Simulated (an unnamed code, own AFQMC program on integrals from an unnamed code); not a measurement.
# CH2Si (singlet): quantum Monte Carlo beside coupled cluster at distance Si1–C2 = 3.747 Å, cc-pVDZ

Aim: compute CH2Si (singlet) with auxiliary-field quantum Monte Carlo on the same integrals as coupled cluster, and set the energies side by side.

Program: unnamed code, Gaussian basis, and an in-house AFQMC program on its integrals; all values are calculated. Level of theory: cc-pVDZ, frozen cores. These are calculated values, not measurements.

The runs, in order: PBE (unrestricted); r2SCAN (unrestricted); PBE0 (unrestricted); B3LYP (unrestricted); wB97M-V (unrestricted); B2PLYP (unrestricted); CCSD(T) on RHF; CCSDT(Q) on RHF; UHF; CCSD(T) on UHF; CCSDT(Q) on UHF; Phaseless AFQMC, CISD trial on UHF.

5 further runs of the same task are left out: 5 that didn't finish.

### 1 What is computed

The geometry derives from a PBE0/def2-TZVP stationary point (not a proven minimum). One bond is set to the value named and the two fragments are kept rigid.

4 atoms, charge 0, spin multiplicity 1.

Atoms are counted from 1 here; the program's logs count them from 0.

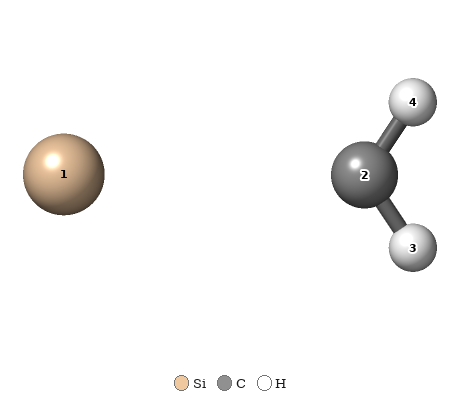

The geometry (silicon light orange, carbon grey, hydrogen white); atoms are numbered from 1 in the order of the file.

Coordinates:

```mol
CH2Si
  3D, bonds by distance, orders not assigned

  4  2  0  0  0  0  0  0  0  0999 V2000
    0.0000    0.0000    1.2768 Si  0  0
    0.0000    0.0000   -2.4702 C   0  0
    0.0000   -0.9093   -3.0717 H   0  0
    0.0000    0.9093   -3.0717 H   0  0
  2  3  8  0
  2  4  8  0
M  END
```

### 2 PBE (unrestricted)

File in.yaml:

```yaml
crystal:
  periodic: [false, false, false]
  atoms:
    - {symbol: Si, position_ang: [0.000000, 0.000000, 1.276838]}
    - {symbol: C, position_ang: [0.000000, 0.000000, -2.470162]}
    - {symbol: H, position_ang: [0.000000, -0.909276, -3.071730]}
    - {symbol: H, position_ang: [0.000000, 0.909276, -3.071730]}
basis:
  gaussian: {orbitals: cc-pVDZ}
magnetization: {spin_polarized: true, initial_magnetization: 0}
hamiltonian: {xc: {name: PBE}}
output: {orbitals: {seedname: orbitals}}
```

Launch:

```console
$ dft run in.yaml --threads 1 --pin off --events-out ev --progress --plain --max-ram 1382MiB
```

Standard output:

```text
Functional definition: PBE
  name "PBE"
  cite "Perdew, Burke & Ernzerhof, Phys. Rev. Lett. 77, 3865 (1996) doi:10.1103/PhysRevLett.77.3865"
  parent pbe
  parameter kappa = 0.804
  parameter beta = 0.06672455060314922
  exchange = pbe_x(kappa = kappa, mu = beta*pi^2/3)
  correlation = pbe_c(beta = beta)
534 factors; their error is unknown
mean field evaluation 1: about -8896.7907 eV, gradient 5.7e1 eV
mean field evaluation 2: about -8572.1961 eV, gradient 7.5e1 eV
mean field evaluation 4: about -8893.6005 eV, gradient 5.4e1 eV
mean field evaluation 8: about -8932.6850 eV, gradient 9.8e-1 eV
mean field evaluation 16: about -8932.8505 eV, gradient 1.2e0 eV
mean field evaluation 32: about -8933.8345 eV, gradient 2.0e-2 eV
mean field evaluation 64: about -8933.8327 eV, gradient 4.6e-2 eV
mean field evaluation 96: about -8893.8997 eV, gradient 5.4e1 eV
mean field evaluation 128: about -8923.0382 eV, gradient 1.9e1 eV
mean field evaluation 160: about -8933.8351 eV, gradient 4.5e-7 eV
mean field evaluation 192: about -8933.8335 eV, gradient 1.7e-1 eV
mean field evaluation 224: about -8933.7825 eV, gradient 7.0e-1 eV
mean field evaluation 256: about -8933.5117 eV, gradient 3.0e0 eV
mean field -8933.83507761 eV, -328.3123835312 hartree, gradient 7.8e-7 eV, S^2 1.743084; 14 other end points of the search recorded, 0 dependent functions left out
reference -8933.83510955 eV, -328.3123847050 hartree; 11, 11 occupied and 31, 31 virtual orbitals, 534 factors
Total energy: -8933.83510955 eV, -328.3123847050 hartree
```

Wall time 8.5 s (1 thread of AMD EPYC 7R13 (Zen 3), shared host).

From the report: ⟨S²⟩ of the determinant 1.743 (pure singlet: 0.00). The determinant is far from a pure spin state, so its energy mixes those of several spin states (harmless only where they are near-degenerate, as at dissociation).

### 3 r2SCAN (unrestricted)

Edit in.yaml of step 2 so:

```diff
@@ -10,3 +10,2 @@
 magnetization: {spin_polarized: true, initial_magnetization: 0}
-hamiltonian: {xc: {name: PBE}}
-output: {orbitals: {seedname: orbitals}}
+hamiltonian: {xc: {name: r2SCAN}}
```

Launched as before.

Standard output, shortened:

```text
Functional definition: r2SCAN
  name "r2SCAN"
  cite "Furness, Kaplan, Ning, Perdew & Sun, J. Phys. Chem. Lett. 11, 8208 (2020) doi:10.1021/acs.jpclett.0c02405"
  cite "Furness, Kaplan, Ning, Perdew & Sun, J. Phys. Chem. Lett. 11, 9248 (2020) doi:10.1021/acs.jpclett.0c03077"
  parent r2scan
[...]
534 factors; their error is unknown
[...]
mean field -8938.17447068 eV, -328.4718532852 hartree, gradient 3.7e-6 eV, S^2 1.870576; 14 other end points of the search recorded, 0 dependent functions left out
reference -8938.17448103 eV, -328.4718536655 hartree; 11, 11 occupied and 31, 31 virtual orbitals, 534 factors
Total energy: -8938.17448103 eV, -328.4718536655 hartree
```

Wall time 16 s (1 thread of AMD EPYC 7R13 (Zen 3), shared host).

From the report: ⟨S²⟩ of the determinant 1.871 (pure singlet: 0.00). The determinant is far from a pure spin state, so its energy mixes those of several spin states (harmless only where they are near-degenerate, as at dissociation).

### 4 PBE0 (unrestricted)

Edit in.yaml of step 3 so:

```diff
@@ -10,2 +10,3 @@
 magnetization: {spin_polarized: true, initial_magnetization: 0}
-hamiltonian: {xc: {name: r2SCAN}}
+hamiltonian: {xc: {name: PBE0}}
+output: {orbitals: {seedname: orbitals}}
```

Same command.

Standard output, shortened:

```text
Functional definition: PBE0
  name "PBE0"
  cite "Adamo & Barone, J. Chem. Phys. 110, 6158 (1999) doi:10.1063/1.478522"
  cite "Perdew, Burke & Ernzerhof, Phys. Rev. Lett. 77, 3865 (1996) doi:10.1103/PhysRevLett.77.3865"
  parent pbe
[...]
406 factors; integrals over basis functions are off by at most 5.6e-4 eV
[...]
mean field -8934.84471429 eV, -328.3494869951 hartree, gradient 1.5e-6 eV, S^2 1.876917; 6 other end points of the search recorded, 0 dependent functions left out
reference -8934.84473866 eV, -328.3494878904 hartree; 11, 11 occupied and 31, 31 virtual orbitals, 406 factors
Total energy: -8934.84473866 eV, -328.3494878904 hartree
```

Wall time 8.5 s (1 thread of AMD EPYC 7R13 (Zen 3), shared host).

From the report: ⟨S²⟩ of the determinant 1.877 (pure singlet: 0.00). The determinant is far from a pure spin state, so its energy mixes those of several spin states (harmless only where they are near-degenerate, as at dissociation).

### 5 B3LYP (unrestricted)

Edit in.yaml of step 4 so:

```diff
@@ -10,3 +10,2 @@
 magnetization: {spin_polarized: true, initial_magnetization: 0}
-hamiltonian: {xc: {name: PBE0}}
-output: {orbitals: {seedname: orbitals}}
+hamiltonian: {xc: {name: B3LYP}}
```

Launched as before.

Standard output, shortened:

```text
Functional definition: B3LYP
  name "B3LYP"
  cite "Stephens, Devlin, Chabalowski & Frisch, J. Phys. Chem. 98, 11623 (1994) doi:10.1021/j100096a001"
  cite "Becke, Phys. Rev. A 38, 3098 (1988) doi:10.1103/PhysRevA.38.3098"
  cite "Lee, Yang & Parr, Phys. Rev. B 37, 785 (1988) doi:10.1103/PhysRevB.37.785"
  cite "Vosko, Wilk & Nusair, Can. J. Phys. 58, 1200 (1980) doi:10.1139/p80-159"
[...]
406 factors; integrals over basis functions are off by at most 5.6e-4 eV
[...]
mean field -8940.12495984 eV, -328.5435324399 hartree, gradient 2.2e-6 eV, S^2 1.815061; 12 other end points of the search recorded, 0 dependent functions left out
reference -8940.12516713 eV, -328.5435400577 hartree; 11, 11 occupied and 31, 31 virtual orbitals, 406 factors
Total energy: -8940.12516713 eV, -328.5435400577 hartree
```

Wall time 9 s (1 thread of AMD EPYC 7R13 (Zen 3), shared host).

From the report: ⟨S²⟩ of the determinant 1.815 (pure singlet: 0.00). The determinant is far from a pure spin state, so its energy mixes those of several spin states (harmless only where they are near-degenerate, as at dissociation).

### 6 wB97M-V (unrestricted)

Edit in.yaml of step 5 so:

```diff
@@ -10,2 +10,3 @@
 magnetization: {spin_polarized: true, initial_magnetization: 0}
-hamiltonian: {xc: {name: B3LYP}}
+hamiltonian: {xc: {name: wB97M-V}}
+output: {orbitals: {seedname: orbitals}}
```

Same command.

Standard output, shortened:

```text
Functional definition: wB97M-V
  name "wB97M-V"
  cite "Mardirossian & Head-Gordon, J. Chem. Phys. 144, 214110 (2016) doi:10.1063/1.4952647"
  cite "Becke, J. Chem. Phys. 107, 8554 (1997) doi:10.1063/1.475007"
  cite "Vydrov & Van Voorhis, J. Chem. Phys. 133, 244103 (2010) doi:10.1063/1.3521275"
  # Of w^i u^j: cxij and so on, Table III.
[...]
  gx(w, u) = 1 - cx + cx01*u + cx10*w
  gss(w, u) = css00 + css04*u^4 + css10*w + css20*w^2 + css43*w^4*u^3
  gos(w, u) = cos00 + cos10*w + (cos20 + cos21*u)*w^2 + (cos60 + cos61*u)*w^6
[...]
      + integral(e_c_pw_mod_opposite_spin*gos(b97_w_opposite, b97_u_opposite)) + vv10(b, c)
406 factors; integrals over basis functions are off by at most 5.6e-4 eV
142 factors; integrals over basis functions are off by at most 1.6e-5 eV
[...]
mean field -8938.16549890 eV, -328.4715235783 hartree, gradient 3.6e-7 eV, S^2 1.889277; 8 other end points of the search recorded, 0 dependent functions left out
reference -8938.16553220 eV, -328.4715248023 hartree; 11, 11 occupied and 31, 31 virtual orbitals, 406 factors
Total energy: -8938.16553220 eV, -328.4715248023 hartree
```

It took 34 s on 1 thread of AMD EPYC 7R13 (Zen 3), shared host.

From the report: ⟨S²⟩ of the determinant 1.889 (pure singlet: 0.00). The determinant is far from a pure spin state, so its energy mixes those of several spin states (harmless only where they are near-degenerate, as at dissociation).

### 7 B2PLYP (unrestricted)

Edit in.yaml of step 6 so:

```diff
@@ -10,3 +10,3 @@
 magnetization: {spin_polarized: true, initial_magnetization: 0}
-hamiltonian: {xc: {name: wB97M-V}}
-output: {orbitals: {seedname: orbitals}}
+hamiltonian: {xc: {name: B2PLYP}}
+correlation: {electrons: outside_noble_gas}
```

The command is unchanged.

Standard output, shortened:

```text
Functional definition: B2PLYP
  name "B2PLYP"
  cite "Grimme, J. Chem. Phys. 124, 034108 (2006) doi:10.1063/1.2148954"
  cite "Becke, Phys. Rev. A 38, 3098 (1988) doi:10.1103/PhysRevA.38.3098"
  cite "Lee, Yang & Parr, Phys. Rev. B 37, 785 (1988) doi:10.1103/PhysRevB.37.785"
[...]
406 factors; integrals over basis functions are off by at most 5.6e-4 eV
[...]
mean field -8933.60978690 eV, -328.3041042502 hartree, gradient 8.9e-7 eV, S^2 1.930115; 10 other end points of the search recorded, 0 dependent functions left out
6 core orbitals not correlated: weight in the atoms' cores, before any rotation towards them, 1.000 or more for the frozen orbitals, at most 0.000 for the correlated occupied ones
reference -8933.60991949 eV, -328.3041091230 hartree; 5, 5 occupied and 31, 31 virtual orbitals, 406 factors
second order -4.79031595 eV of doubles, -0.00000000 eV of singles
Total energy: -8934.90330480 eV, -328.3516401564 hartree
```

Run time: 11 s. Hardware: 1 thread of AMD EPYC 7R13 (Zen 3), shared host.

From the report: ⟨S²⟩ of the determinant 1.930 (pure singlet: 0.00). The determinant is far from a pure spin state, so its energy mixes those of several spin states (harmless only where they are near-degenerate, as at dissociation).

### 8 CCSD(T) on RHF

Edit in.yaml of step 7 so:

```diff
@@ -9,4 +9,3 @@
   gaussian: {orbitals: cc-pVDZ}
-magnetization: {spin_polarized: true, initial_magnetization: 0}
-hamiltonian: {xc: {name: B2PLYP}}
-correlation: {electrons: outside_noble_gas}
+magnetization: {spin_polarized: false}
+correlation: {method: ccsd_t, electrons: outside_noble_gas, hamiltonian_folder: ham}
```

Same command.

Standard output, shortened:

```text
Functional definition: HF
  name "HF"
  cite "Fock, Z. Phys. 61, 126 (1930) doi:10.1007/BF01340294"
  parent pbe
[...]
406 factors; integrals over basis functions are off by at most 5.6e-4 eV
[...]
mean field -8916.44593732 eV, -327.6733444122 hartree, gradient 1.2e-6 eV, S^2 0.000000; 14 other end points of the search recorded, 0 dependent functions left out; unrestricted orbitals would lower it
[...]
determinant -8916.44593732 eV, -327.6733444122 hartree, with singles and doubles -8922.42493508 eV, -327.8930685274 hartree
determinant -8916.42236220 eV, -327.6724780427 hartree, with singles and doubles -8922.41677568 eV, -327.8927686748 hartree
determinant -8915.83403140 eV, -327.6508572844 hartree, with singles and doubles -8922.04149167 eV, -327.8789772418 hartree
determinant -8912.96898882 eV, -327.5455689117 hartree, with singles and doubles -8919.06905823 eV, -327.7697423277 hartree
determinant -8916.44593732 eV, -327.6733444122 hartree, with singles and doubles -8922.54890809 eV, -327.8976244516 hartree
determinant -8916.42236220 eV, -327.6724780427 hartree, with singles and doubles -8922.44348867 eV, -327.8937503593 hartree
determinant -8915.83403140 eV, -327.6508572844 hartree, with no singles and doubles
[...]
unrestricted determinant -8919.12322281 eV, -327.7717328394 hartree, S^2 1.9881
6 core orbitals not correlated: weight in the atoms' cores, before any rotation towards them, 1.000 or more for the frozen orbitals, at most 0.000 for the correlated occupied ones
reference -8916.44593732 eV, -327.6733444122 hartree; 5, 5 occupied and 31, 31 virtual orbitals, 406 factors
second order -4.49097300 eV of doubles, -0.00000000 eV of singles
cycle   1  -6.10297564 eV  change   -4.9e-6 eV  update   4.7e-6
cycle   2  -6.10298107 eV  change   -5.4e-6 eV  update   3.8e-6
perturbative correction -0.48960013 eV, -0.0179924728 hartree
WARN: the results are in doubt because among natural orbitals the method converges to other amplitudes
Total energy: -8923.03851852 eV, -327.9156173027 hartree
In doubt: among natural orbitals the method converges to other amplitudes
```

Run time: 4.1 s. Hardware: 1 thread of AMD EPYC 7R13 (Zen 3), shared host.

From the report: correlation -6.5926 eV; T1 0.065; largest double amplitude 0.32. The program marks this result as in doubt; its last lines say why.

This run also writes the integrals to the folder ham.

### 9 CCSDT(Q) on RHF

Edit in.yaml of step 8 so:

```diff
@@ -10,2 +10,2 @@
 magnetization: {spin_polarized: false}
-correlation: {method: ccsd_t, electrons: outside_noble_gas, hamiltonian_folder: ham}
+correlation: {method: ccsdt_q, electrons: outside_noble_gas}
```

Same command.

Standard output, shortened:

```text
Functional definition: HF
  name "HF"
  cite "Fock, Z. Phys. 61, 126 (1930) doi:10.1007/BF01340294"
  parent pbe
[...]
752 factors; integrals over basis functions are off by at most 2.3e-7 eV
[...]
mean field -8916.44602200 eV, -327.6733475245 hartree, gradient 1.3e-6 eV, S^2 0.000000; 15 other end points of the search recorded, 0 dependent functions left out; unrestricted orbitals would lower it
determinant -8916.44602200 eV, -327.6733475245 hartree, with singles and doubles -8922.42502146 eV, -327.8930717019 hartree
determinant -8916.42241706 eV, -327.6724800589 hartree, with singles and doubles -8922.41683851 eV, -327.8927709838 hartree
determinant -8915.83407689 eV, -327.6508589563 hartree, with singles and doubles -8922.04153981 eV, -327.8789790112 hartree
determinant -8912.96908153 eV, -327.5455723188 hartree, with singles and doubles -8919.06918759 eV, -327.7697470816 hartree
determinant -8916.44602200 eV, -327.6733475245 hartree, with singles and doubles -8922.54892866 eV, -327.8976252074 hartree
determinant -8916.42241706 eV, -327.6724800589 hartree, with singles and doubles -8922.44355963 eV, -327.8937529669 hartree
determinant -8915.83407689 eV, -327.6508589563 hartree, with no singles and doubles
[...]
unrestricted determinant -8919.12324794 eV, -327.7717337629 hartree, S^2 1.9881
6 core orbitals not correlated: weight in the atoms' cores, before any rotation towards them, 1.000 or more for the frozen orbitals, at most 0.000 for the correlated occupied ones
reference -8916.44602200 eV, -327.6733475245 hartree; 5, 5 occupied and 31, 31 virtual orbitals, 752 factors
second order -4.49100895 eV of doubles, -0.00000000 eV of singles
cycle   1  -5.39972403 eV  change   -9.1e-1 eV  update   9.2e-2
[...]
cycle  16  -6.28924692 eV  change    3.8e-7 eV  update   1.8e-7
perturbative correction -0.00630578 eV, -0.0002317333 hartree
WARN: these amplitudes may be one of several solutions (largest doubles amplitude 0.90, level shift 0.00 eV)
WARN: in the space of 8 natural orbitals, full CI finds another state of this spin 0.240 eV below this run's state, or below the method's energy where it doesn't find this run's state
Total energy: -8922.74157471 eV, -327.9047048191 hartree
```

Run time: 15 s. Hardware: 1 thread of AMD EPYC 7R13 (Zen 3), shared host.

From the report: correlation -6.2956 eV; T1 0.011; largest double amplitude 0.90. The report flags that the cluster equations may have other roots.

### 10 UHF

Edit in.yaml of step 9 so:

```diff
@@ -9,3 +9,4 @@
   gaussian: {orbitals: cc-pVDZ}
-magnetization: {spin_polarized: false}
-correlation: {method: ccsdt_q, electrons: outside_noble_gas}
+magnetization: {spin_polarized: true, initial_magnetization: 0}
+hamiltonian: {xc: hf}
+output: {orbitals: {seedname: orbitals}}
```

Same command.

Standard output, shortened:

```text
Functional definition: HF
  name "HF"
  cite "Fock, Z. Phys. 61, 126 (1930) doi:10.1007/BF01340294"
  parent pbe
[...]
406 factors; integrals over basis functions are off by at most 5.6e-4 eV
[...]
mean field -8919.12322281 eV, -327.7717328395 hartree, gradient 1.6e-6 eV, S^2 1.988139; 10 other end points of the search recorded, 0 dependent functions left out
reference -8919.12322281 eV, -327.7717328395 hartree; 11, 11 occupied and 31, 31 virtual orbitals, 406 factors
Total energy: -8919.12322281 eV, -327.7717328395 hartree
```

It took 3 s on 1 thread of AMD EPYC 7R13 (Zen 3), shared host.

From the report: ⟨S²⟩ of the determinant 1.988 (pure singlet: 0.00). The determinant is far from a pure spin state, so its energy mixes those of several spin states (harmless only where they are near-degenerate, as at dissociation).

### 11 CCSD(T) on UHF

Edit in.yaml of step 10 so:

```diff
@@ -10,3 +10,2 @@
 magnetization: {spin_polarized: true, initial_magnetization: 0}
-hamiltonian: {xc: hf}
-output: {orbitals: {seedname: orbitals}}
+correlation: {method: ccsd_t, electrons: outside_noble_gas, hamiltonian_folder: ham}
```

Same command.

Standard output, shortened:

```text
Functional definition: HF
  name "HF"
  cite "Fock, Z. Phys. 61, 126 (1930) doi:10.1007/BF01340294"
  parent pbe
[...]
406 factors; integrals over basis functions are off by at most 5.6e-4 eV
[...]
mean field -8919.12322281 eV, -327.7717328395 hartree, gradient 1.8e-10 eV, S^2 1.988139; 38 other end points of the search recorded, 0 dependent functions left out
determinant -8919.12322281 eV, -327.7717328395 hartree, with singles and doubles -8923.99024574 eV, -327.9505926331 hartree
determinant -8919.12004677 eV, -327.7716161219 hartree, with singles and doubles -8923.98743725 eV, -327.9504894231 hartree
determinant -8919.11521529 eV, -327.7714385686 hartree, with singles and doubles -8923.95425423 eV, -327.9492699694 hartree
determinant -8918.35659360 eV, -327.7435597357 hartree, with singles and doubles -8923.36471856 eV, -327.9276049333 hartree
[...]
determinant -8919.12322281 eV, -327.7717328395 hartree, with singles and doubles -8923.99184577 eV, -327.9506514333 hartree
determinant -8919.12004677 eV, -327.7716161219 hartree, with singles and doubles -8923.98908249 eV, -327.9505498843 hartree
determinant -8919.11521529 eV, -327.7714385686 hartree, with singles and doubles -8923.95423820 eV, -327.9492693803 hartree
determinant -8916.44593732 eV, -327.6733444122 hartree, with singles and doubles -8922.42457533 eV, -327.8930553067 hartree
6 core orbitals not correlated: weight in the atoms' cores, before any rotation towards them, 1.000 or more for the frozen orbitals, at most 0.000 for the correlated occupied ones
reference -8919.12322281 eV, -327.7717328395 hartree; 5, 5 occupied and 31, 31 virtual orbitals, 406 factors
second order -3.79562770 eV of doubles, -0.00000000 eV of singles
cycle   1  -4.86862657 eV  change   -3.6e-6 eV  update   5.4e-6
perturbative correction -0.08355096 eV, -0.0030704412 hartree
Total energy: -8924.07540034 eV, -327.9537220070 hartree
```

Wall time 19 s (1 thread of AMD EPYC 7R13 (Zen 3), shared host).

From the report: ⟨S²⟩ of the determinant 1.988 (pure singlet: 0.00); correlation -4.9522 eV; T1 0.014; largest double amplitude 0.10. The determinant is far from a pure spin state, so its energy mixes those of several spin states (harmless only where they are near-degenerate, as at dissociation).

This run also writes the integrals to the folder ham.

(Part 1 of 2 ends here.)
